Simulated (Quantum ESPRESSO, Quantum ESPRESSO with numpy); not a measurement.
# Band extrema and thermoelectric coefficients of SnS, part 5 of 5

Aim: where do the bands of SnS have their extrema, how heavy are electrons and holes, and what Seebeck coefficient follows?

Quantum ESPRESSO 7.5; DFT PBEsol, scalar-relativistic, plane waves, PseudoDojo norm-conserving pseudopotentials.

So far. Step 2 (A first look on a coarse mesh): The cell starts near rest (-0.6 GPa), and the mesh shows a gap of 0.92 eV. Step 7 (Effective masses): The refined gap is 0.698 eV, 226 meV under the value on the ground-state mesh, which misses an extremum.

### 8. Boltzmann transport at constant relaxation time

The bands are interpolated by star functions and summed on a fine mesh. With rigid bands and one relaxation time τ, the Seebeck coefficient is free of τ and the conductivities scale with it.

This step: DFT PBEsol, scalar-relativistic, plane waves, PseudoDojo norm-conserving pseudopotentials (Quantum ESPRESSO with numpy post-processing).

Numbers from this step:

| Item | Value |
| --- | --- |
| hole density-of-states mass at 300 K | 0.545 m_e, all valleys |
| electron density-of-states mass at 300 K | 0.245 m_e, all valleys; rough where light |
| gap used | 0.6978 eV |

Rigid bands, constant relaxation time; rows that the mesh does not resolve are left out. Transport, by row, the first 40 of 46 rows:

| T (K) | doping (cm^-3, + holes) | mu - E_VBM (eV) | S x (uV/K) | S y (uV/K) | S z (uV/K) | sigma/tau x (1/(Ω m s)) | sigma/tau y (1/(Ω m s)) | sigma/tau z (1/(Ω m s)) | kappa_e/tau x (W/(m K s)) | kappa_e/tau y (W/(m K s)) | kappa_e/tau z (W/(m K s)) | S² sigma/tau x (W/(m K² s)) | S² sigma/tau y (W/(m K² s)) | S² sigma/tau z (W/(m K² s)) | R_H, B along z (cm³/C) | Lorenz number (1e-8 V²/K²) | conductivity mass (m_e) | minority/majority carriers | mean S with tau ~ 1/DOS (uV/K) |
| --- | --- | --- | --- | --- | --- | --- | --- | --- | --- | --- | --- | --- | --- | --- | --- | --- | --- | --- | --- |
| 300 | -1.00e21 | 1.109 | -46 | -35.5 | -41.1 | 1.43e20 | 6.47e19 | 6.48e19 | 9.88e14 | 4.64e14 | 4.54e14 | 3.03e11 | 8.16e10 | 1.10e11 | -0.00491 | 2.33 | 0.31 | 2.30e-21 | -13.2 |
| 300 | -3.00e20 | 0.9745 | -88.7 | -48.5 | -66 | 4.31e19 | 2.96e19 | 2.38e19 | 3.17e14 | 2.21e14 | 1.78e14 | 3.39e11 | 6.95e10 | 1.04e11 | -0.0135 | 2.47 | 0.263 | 1.40e-18 | -8.9 |
| 300 | -1.00e20 | 0.8804 | -148.2 | -61 | -76.4 | 1.01e19 | 1.52e19 | 9.63e18 | 8.05e13 | 1.10e14 | 7.58e13 | 2.23e11 | 5.63e10 | 5.61e10 | -0.0387 | 2.54 | 0.242 | 1.60e-16 | -10.5 |
| 300 | -3.00e18 | 0.7022 | -305.7 | -265.1 | -267.5 | 1.58e17 | 7.28e17 | 4.09e17 | 1.61e12 | 4.01e12 | 2.39e12 | 1.47e10 | 5.11e10 | 2.93e10 | -1.98 | 2.06 | 0.196 | 5.40e-12 | -211.6 |
| 300 | -1.00e18 | 0.6706 | -393.3 | -356.2 | -358.4 | 5.26e16 | 2.46e17 | 1.38e17 | 5.22e11 | 1.33e12 | 7.91e11 | 8.13e9 | 3.12e10 | 1.77e10 | -5.98 | 2.02 | 0.194 | 5.50e-11 | -302.3 |
| 300 | -1.00e17 | 0.6096 | -588.4 | -553.1 | -555 | 5.26e15 | 2.47e16 | 1.39e16 | 5.15e10 | 1.32e11 | 7.88e10 | 1.82e9 | 7.55e9 | 4.27e9 | -60 | 2 | 0.193 | 5.80e-9 | -499.1 |
| 300 | 1.00e17 | 0.1193 | 746.2 | 728.7 | 714.4 | 1.01e15 | 1.15e16 | 4.45e15 | 7.30e9 | 6.22e10 | 2.71e10 | 5.63e8 | 6.10e9 | 2.27e9 | 63.9 | 1.9 | 0.499 | 5.80e-9 | 643.1 |
| 300 | 1.00e18 | 0.0595 | 548.2 | 530.6 | 516.5 | 1.01e16 | 1.15e17 | 4.44e16 | 7.29e10 | 6.20e11 | 2.70e11 | 3.03e9 | 3.23e10 | 1.18e10 | 6.39 | 1.9 | 0.499 | 5.80e-11 | 445.4 |
| 300 | 3.00e18 | 0.0307 | 454.5 | 436.7 | 423 | 3.02e16 | 3.44e17 | 1.32e17 | 2.19e11 | 1.85e12 | 8.08e11 | 6.25e9 | 6.55e10 | 2.37e10 | 2.13 | 1.9 | 0.501 | 6.30e-12 | 352.4 |
| 300 | 1.00e19 | -0.0018 | 354.1 | 335.5 | 323.1 | 1.00e17 | 1.14e18 | 4.32e17 | 7.25e11 | 6.11e12 | 2.66e12 | 1.26e10 | 1.28e11 | 4.51e10 | 0.638 | 1.9 | 0.507 | 5.40e-13 | 254.5 |
| 300 | 3.00e19 | -0.0341 | 267.6 | 247 | 238.3 | 2.97e17 | 3.33e18 | 1.23e18 | 2.16e12 | 1.78e13 | 7.76e12 | 2.13e10 | 2.03e11 | 7.00e10 | 0.212 | 1.9 | 0.522 | 5.10e-14 | 175.6 |
| 300 | 1.00e20 | -0.0773 | 184.5 | 156.5 | 159.6 | 9.75e17 | 1.05e19 | 3.70e18 | 7.29e12 | 5.66e13 | 2.42e13 | 3.32e10 | 2.58e11 | 9.43e10 | 0.0624 | 1.93 | 0.556 | 2.90e-15 | 115.1 |
| 300 | 3.00e20 | -0.139 | 126.1 | 81.7 | 99.7 | 3.27e18 | 2.88e19 | 1.08e19 | 2.42e13 | 1.72e14 | 7.02e13 | 5.21e10 | 1.92e11 | 1.07e11 | 0.0194 | 2.07 | 0.593 | 8.90e-17 | 72.2 |
| 300 | 1.00e21 | -0.2827 | 51.8 | 29.9 | 40 | 1.77e19 | 7.55e19 | 3.82e19 | 1.20e14 | 5.28e14 | 2.62e14 | 4.75e10 | 6.74e10 | 6.12e10 | 0.00417 | 2.31 | 0.643 | 1.00e-19 | 12.8 |
| 600 | -1.00e21 | 1.095 | -83.6 | -67.8 | -76 | 1.36e20 | 6.24e19 | 6.15e19 | 1.71e15 | 8.61e14 | 7.91e14 | 9.46e11 | 2.86e11 | 3.55e11 | -0.00487 | 2.16 | 0.326 | 3.90e-11 | -20.2 |
| 600 | -3.00e20 | 0.9487 | -154.3 | -95.6 | -121.4 | 4.17e19 | 2.76e19 | 2.26e19 | 5.36e14 | 3.99e14 | 3.27e14 | 9.94e11 | 2.52e11 | 3.33e11 | -0.0138 | 2.29 | 0.276 | 2.20e-9 | -27.2 |
| 600 | -1.00e20 | 0.8459 | -234.4 | -129.5 | -158.4 | 1.17e19 | 1.29e19 | 8.89e18 | 1.70e14 | 1.78e14 | 1.40e14 | 6.41e11 | 2.16e11 | 2.23e11 | -0.0381 | 2.43 | 0.253 | 4.90e-8 | -53.1 |
| 600 | -3.00e19 | 0.7543 | -325.6 | -195.2 | -219.1 | 2.84e18 | 4.87e18 | 3.06e18 | 5.05e13 | 6.10e13 | 4.70e13 | 3.01e11 | 1.85e11 | 1.47e11 | -0.133 | 2.45 | 0.236 | 9.60e-7 | -121 |
| 600 | -1.00e19 | 0.6854 | -410.9 | -275.8 | -296.8 | 8.63e17 | 1.77e18 | 1.08e18 | 1.70e13 | 2.11e13 | 1.61e13 | 1.46e11 | 1.34e11 | 9.51e10 | -0.417 | 2.43 | 0.228 | 1.10e-5 | -203.4 |
| 600 | -3.00e18 | 0.6183 | -509.8 | -374.1 | -393.9 | 2.50e17 | 5.48e17 | 3.31e17 | 5.15e12 | 6.45e12 | 4.87e12 | 6.50e10 | 7.66e10 | 5.14e10 | -1.42 | 2.43 | 0.225 | 1.30e-4 | -302.4 |
| 600 | -1.00e18 | 0.5601 | -602.5 | -466.1 | -485.9 | 8.26e16 | 1.85e17 | 1.11e17 | 1.75e12 | 2.34e12 | 1.70e12 | 3.00e10 | 4.01e10 | 2.63e10 | -4.27 | 2.55 | 0.224 | 0.0012 | -395.5 |
| 600 | -1.00e17 | 0.4458 | -765.4 | -571.6 | -618.8 | 9.26e15 | 2.17e16 | 1.28e16 | 4.57e11 | 1.97e12 | 8.93e11 | 5.43e9 | 7.08e9 | 4.91e9 | -35.8 | 12.7 | - | 0.1 | -573.8 |
| 600 | 1.00e17 | 0.3272 | 91.2 | 539.7 | 432.1 | 2.22e15 | 1.30e16 | 5.49e15 | 1.14e12 | 3.01e12 | 1.72e12 | 18400000 | 3.79e9 | 1.02e9 | -0.888 | 47.3 | - | 0.1 | -160.9 |
| 600 | 1.00e18 | 0.2135 | 654.5 | 611.8 | 622.7 | 1.18e16 | 9.85e16 | 3.83e16 | 3.73e11 | 1.28e12 | 6.66e11 | 5.04e9 | 3.69e10 | 1.48e10 | 5.42 | 2.6 | 0.57 | 0.0012 | 540.2 |
| 600 | 3.00e18 | 0.1565 | 574.4 | 520.8 | 533.8 | 3.50e16 | 2.94e17 | 1.14e17 | 5.58e11 | 2.82e12 | 1.36e12 | 1.15e10 | 7.98e10 | 3.25e10 | 1.85 | 1.78 | 0.572 | 1.40e-4 | 470.6 |
| 600 | 1.00e19 | 0.0933 | 472.9 | 417.9 | 431.5 | 1.17e17 | 9.78e17 | 3.79e17 | 1.65e12 | 9.02e12 | 4.27e12 | 2.61e10 | 1.71e11 | 7.06e10 | 0.554 | 1.69 | 0.574 | 1.20e-5 | 371.3 |
| 600 | 3.00e19 | 0.0338 | 380.1 | 324.4 | 339.1 | 3.53e17 | 2.91e18 | 1.13e18 | 4.90e12 | 2.69e13 | 1.27e13 | 5.10e10 | 3.06e11 | 1.30e11 | 0.184 | 1.69 | 0.578 | 1.30e-6 | 281.1 |
| 600 | 1.00e20 | -0.0377 | 281.2 | 224.1 | 241.8 | 1.21e18 | 9.43e18 | 3.70e18 | 1.65e13 | 9.00e13 | 4.16e13 | 9.59e10 | 4.74e11 | 2.17e11 | 0.0538 | 1.72 | 0.589 | 9.70e-8 | 189.5 |
| 600 | 3.00e20 | -0.1208 | 194.7 | 137.8 | 158.6 | 4.03e18 | 2.64e19 | 1.10e19 | 5.30e13 | 2.76e14 | 1.25e14 | 1.53e11 | 5.02e11 | 2.77e11 | 0.0168 | 1.82 | 0.611 | 6.50e-9 | 113.4 |
| 600 | 1.00e21 | -0.2683 | 104.6 | 64.7 | 77.3 | 1.70e19 | 7.09e19 | 3.56e19 | 2.33e14 | 9.09e14 | 4.34e14 | 1.85e11 | 2.97e11 | 2.13e11 | 0.00401 | 2.13 | 0.685 | 1.10e-10 | 28.2 |
| 900 | -1.00e21 | 1.072 | -117.4 | -96.5 | -105.7 | 1.26e20 | 5.90e19 | 5.73e19 | 2.19e15 | 1.15e15 | 1.04e15 | 1.74e12 | 5.49e11 | 6.40e11 | -0.00485 | 2.01 | 0.348 | 1.50e-7 | -31 |
| 900 | -3.00e20 | 0.9097 | -200.5 | -141 | -166.6 | 3.95e19 | 2.47e19 | 2.09e19 | 6.91e14 | 5.03e14 | 4.14e14 | 1.59e12 | 4.92e11 | 5.79e11 | -0.0143 | 2.1 | 0.298 | 4.10e-6 | -55.4 |
| 900 | -1.00e20 | 0.7921 | -288 | -194.6 | -226.2 | 1.23e19 | 1.05e19 | 7.87e18 | 2.31e14 | 2.10e14 | 1.70e14 | 1.02e12 | 3.97e11 | 4.03e11 | -0.0398 | 2.21 | 0.276 | 5.50e-5 | -104.2 |
| 900 | -3.00e19 | 0.682 | -388.2 | -274.6 | -307 | 3.43e18 | 3.63e18 | 2.56e18 | 7.02e13 | 7.27e13 | 5.79e13 | 5.17e11 | 2.74e11 | 2.41e11 | -0.13 | 2.32 | 0.264 | 7.60e-4 | -186.1 |
| 900 | -1.00e19 | 0.5914 | -479.7 | -355.2 | -389.3 | 1.12e18 | 1.29e18 | 8.87e17 | 2.53e13 | 3.31e13 | 2.37e13 | 2.57e11 | 1.63e11 | 1.34e11 | -0.384 | 2.77 | 0.259 | 0.0073 | -272.3 |
| 900 | -3.00e18 | 0.5011 | -565.5 | -399.2 | -450.8 | 3.58e17 | 4.40e17 | 2.96e17 | 1.34e13 | 3.49e13 | 1.89e13 | 1.14e11 | 7.01e10 | 6.01e10 | -1.13 | 6.84 | - | 0.073 | -360.3 |
| 900 | -1.00e18 | 0.4414 | -586.6 | -296.2 | -398.1 | 1.72e17 | 2.40e17 | 1.53e17 | 1.58e13 | 5.38e13 | 2.75e13 | 5.91e10 | 2.11e10 | 2.42e10 | -1.96 | 19.1 | - | 0.34 | -397 |
| 900 | -1.00e17 | 0.4036 | -543.5 | -105 | -252.9 | 1.13e17 | 1.92e17 | 1.12e17 | 2.10e13 | 6.54e13 | 3.52e13 | 3.33e10 | 2.12e9 | 7.20e9 | -2.17 | 32.4 | - | 0.89 | -384 |
| 900 | 1.00e17 | 0.3948 | -521.4 | -47.3 | -202.6 | 1.03e17 | 1.88e17 | 1.07e17 | 2.25e13 | 6.67e13 | 3.67e13 | 2.80e10 | 4.20e8 | 4.40e9 | -2.11 | 35.2 | - | 0.89 | -372.9 |
| 900 | 1.00e18 | 0.3571 | -354.1 | 204.3 | 56.2 | 7.61e16 | 1.96e17 | 9.96e16 | 2.91e13 | 6.41e13 | 3.90e13 | 9.54e9 | 8.16e9 | 3.15e8 | -1.34 | 39.6 | - | 0.34 | -273.5 |

Mean of the diagonal. Seebeck coefficient against p-type doping:

```csv
p-type doping (cm^-3),300 K (μV/K),600 K (μV/K),900 K (μV/K)
1.0e17,730,354,-257
1.0e18,532,630,-31.2
3.0e18,438,543,304
1.0e19,338,441,453
3.0e19,251,348,395
1.0e20,167,249,298
3.0e20,102,164,208
1.0e21,40.5,82.2,122
```

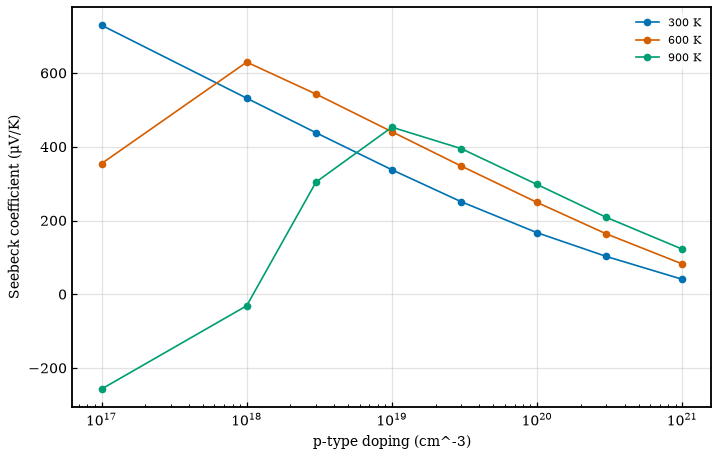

Seebeck coefficient against p-type doping.

The density of states has structure finer than the step of the table below, so its rows give means over 0.2 eV, whole bins alone (the curve runs from -1.5 to 2.18 eV). Peaks (eV: height): -1.08: 6.44, -0.54: 7.92, 1.92: 5.77.

Table of density of states by energy, zero at the valence-band maximum; means over each step:

```
energy (eV)  density of states (states/eV/cell)
       -1.4                                4.98
       -1.2                                5.37
       -1.0                                5.28
       -0.8                                5.20
       -0.6                                6.40
       -0.4                                2.19
       -0.2                               0.923
        0.0                               0.129
        0.2                                   0
        0.4                                   0
        0.6                                   0
        0.8                               0.107
        1.0                               0.769
        1.2                                1.94
        1.4                                3.09
        1.6                                3.76
        1.8                                5.06
        2.0                                4.83
```

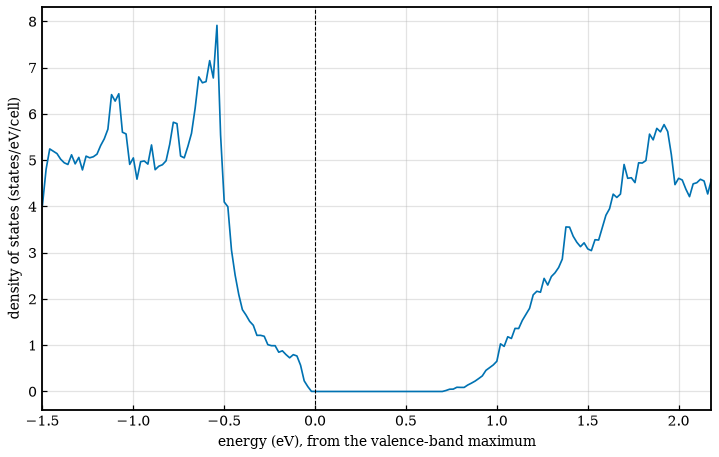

Density of states, plotted against energy.

The hot, lightly doped rows show conduction by both carriers. Its onset is set by the gap, which a semilocal level does not get right.

Settings: bands on 6×12×12 points, 1264 star functions (5 a point), sums on 28×81×72; no shift of the gap.

The thermal density-of-states mass of electrons, 0.24 mₑ, differs from 0.36 mₑ from the curvature and the valley count: the parabola holds only over less than kT, as along a flat, narrow band, or the sum near the edge is coarse.

### 9. What came out

| Quantity | Value |
| --- | --- |
| gap | 0.698 eV, indirect |
| valence-band maximum | Γ–Z at 0.88 |
| conduction-band minimum | Γ–Y at 0.64 |
| electron masses (mₑ) | 0.11, 0.186, 0.576 |
| electron valleys | 2 |
| hole masses (mₑ) | 0.179, 0.254, 2.58 |
| hole valleys | 2 |
| Seebeck coefficient at 300 K, p-type 1e19 cm⁻³ (x, y, z) | 354, 336, 323 µV/K |

What this shows: SnS has an indirect gap of 0.70 eV at this level, from Γ–Z at 0.88 to Γ–Y at 0.64, with conductivity masses of 0.18 mₑ (from the curvature) for electrons and 0.30 mₑ for holes. The conduction valley is strongly anisotropic: its heaviest mass is 5.2 times its lightest. A second conduction valley lies only 0.152 eV higher and fills at high doping or temperature. At 1e20 cm⁻³ and 300 K the power factor over τ is about equal for electrons and holes. At low doping and high temperature, carriers excited across this gap cut the Seebeck coefficient and raise the Lorenz number. Between 1e17 and 1e18 cm⁻³ the Seebeck coefficient of holes falls by 198 µV/K, the (k/e) ln 10 = 198 µV/K a decade of a non-degenerate gas. Semilocal functionals usually give gaps that are too small, and light masses that are too light along with them. Spin–orbit coupling is left out, which can shift and split bands of the heavier elements. Principal masses come from a fit over all directions and scatter against single directions by up to about 15 % where the bands are not parabolic.

Computed beside measured:

| quantity | measured | PBEsol PseudoDojo norm-conserving, Quantum ESPRESSO |
| --- | --- | --- |
| band gap (direct gap) (eV) | 1.39 | 0.84 (-0.55 eV) |

Measured values from arxiv:2007.03449 (2020).

Verdict: The band gap is off by -0.55 eV. Spin-orbit coupling, left out here, can change the gap with such heavy elements. Zero-point and thermal motion shift the measured gap.

Wall times in the study that this comes from, which may hold more runs than are used here (Quantum ESPRESSO's pw.x, PBEsol, SnS, 8 atoms, cutoff 72 Ry), all on 4 MPI ranks of Arm Neoverse V2, shared host:

| run | k-mesh | dense mesh | runs | wall time |
| --- | --- | --- | --- | --- |
| SCF | 2×4×4 | – | 1 | 53 s |
| SCF | 4×8×6 | – | 1 | 3.6 min |
| states at fixed density | 6×12×12 | 6×12×12 | 1 | 6.3 min |
| bands at fixed density | – | – | 3 | 2.1 to 9.2 min each |

Each time is that of one step. Some steps read the files of earlier runs, which need not all be listed here.

[Launcher and loader lines and one remark on files are left out of these logs.]

[Logs are printed without paths, hosts, clocks, repeated set-up lines and the standing remarks that a program may print on its own settings, such as how far it seeks lower states.]

[Hosts, paths, dates, database ids (printed as entryN), source tags and the programs' standing remarks are cut or masked in the printed files.]
